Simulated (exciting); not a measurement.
# The S K edge of ZrS₂ from the Bethe–Salpeter equation

ZrS₂ in the trigonal space group P3̄m1, with a = 3.630 Å and c = 5.850 Å. The absorbing S atom has three Zr at 2.55 Å as nearest neighbours. The all-electron program exciting solved the Bethe–Salpeter equation for the S K edge on LDA bands, with 30 empty bands on 5 × 5 × 2 k-points and a Lorentzian half width of 0.45 eV. One curve leaves out the interaction between the excited electron and the core hole.

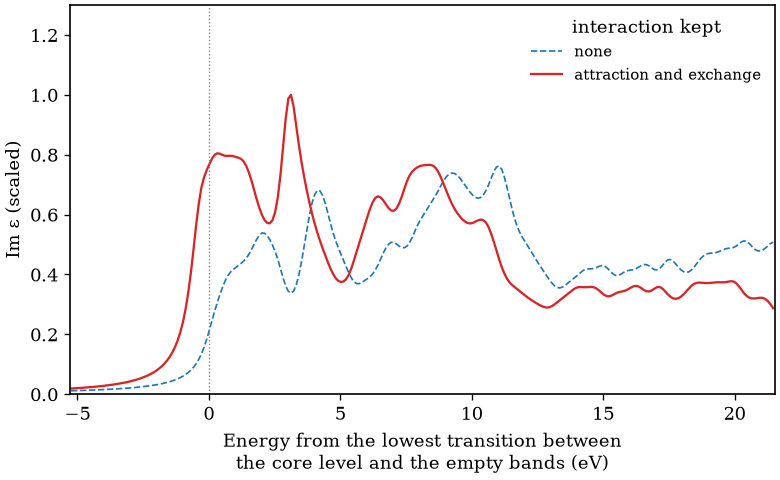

In the range drawn the curve without any interaction is highest at 9.3 and 11.0 eV, the one with the full interaction at 3.1 eV. Of the absorption drawn, the part below 3 eV rises from 14 to 26 %: the attraction between the electron and the hole moves weight down. The first bright line lies 0.4 eV below the plot's zero, too little on such a mesh to tell whether the core hole binds the electron. On 50 k-points such energies aren't converged. With 50 k-points the small features at higher energy aren't all real. Absolute edge energies aren't given, since Kohn–Sham levels miss them by far.

Values given without a source come from calculations.

Measured cost of this study's runs, whether or not they are used above (exciting, LDA, LAPW, ZrS2, 3 atoms, k-mesh 5×5×2), on shared hosts:

| run | empty bands | hardware | runs | wall time |
| --- | --- | --- | --- | --- |
| SCF | – | 4 MPI ranks of Intel Xeon at 2.70GHz | 2 | 20 to 21 s each |
| core-level BSE | 30 | 4 MPI ranks of Intel Xeon at 2.70GHz | 1 | 11 min |
| independent-particle core spectrum, from stored matrix elements | 30 | 4 threads of Intel Xeon at 2.70GHz | 1 | 3 s |

Each time is that of one step. Some steps read the files of earlier runs, which need not all be listed here.
